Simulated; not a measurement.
# MgS: from ε₂ to the dielectric constant ε∞

Niningerite (MgS) in the cubic space group Fm3̄m; a = 5.182 Å. The run used PBEsol, for independent particles, on a mesh of 12 × 12 × 12 k-points with the bands interpolated in between, with Gaussian lines of 0.17 eV full width.

By the Kramers–Kronig relation, ε₂ at all energies fixes ε₁ at zero, which with the ions held still is ε∞.

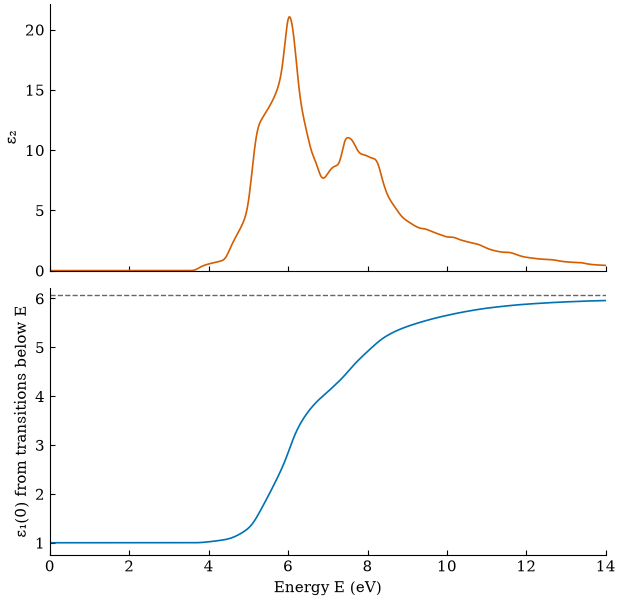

The lower curve adds up the transitions by ε₁(0) = 1 + (2/π) ∫ ε₂(E)/E dE, from zero to the energy on the axis. The dashed line marks where the run's own curve of ε₁ starts, 6.08. Half of what exceeds 1 is reached at 6.4 eV; transitions above 8 eV add 1.16. The integral ends at 5.96, so a small part comes from transitions beyond the plot. Weighted with E instead of 1/E, the same integral counts electrons: up to 14 eV it comes to 6.2 electrons for each MgS.

Without local fields ε∞ as a rule comes out larger than with them. The attraction between electron and hole is left out; it would move strength to lower energies. Since PBEsol tends to underestimate gaps, a measured ε∞ is probably lower.

Unless a measurement is named, the values are calculated.

Run time: 3.3 s on 4 threads of Arm Neoverse V2, shared host (SCF, optical response and bands, PBEsol, MgS, 2 atoms, k-mesh 8×8×8, cutoff 420 eV, dense mesh 12×12×12).
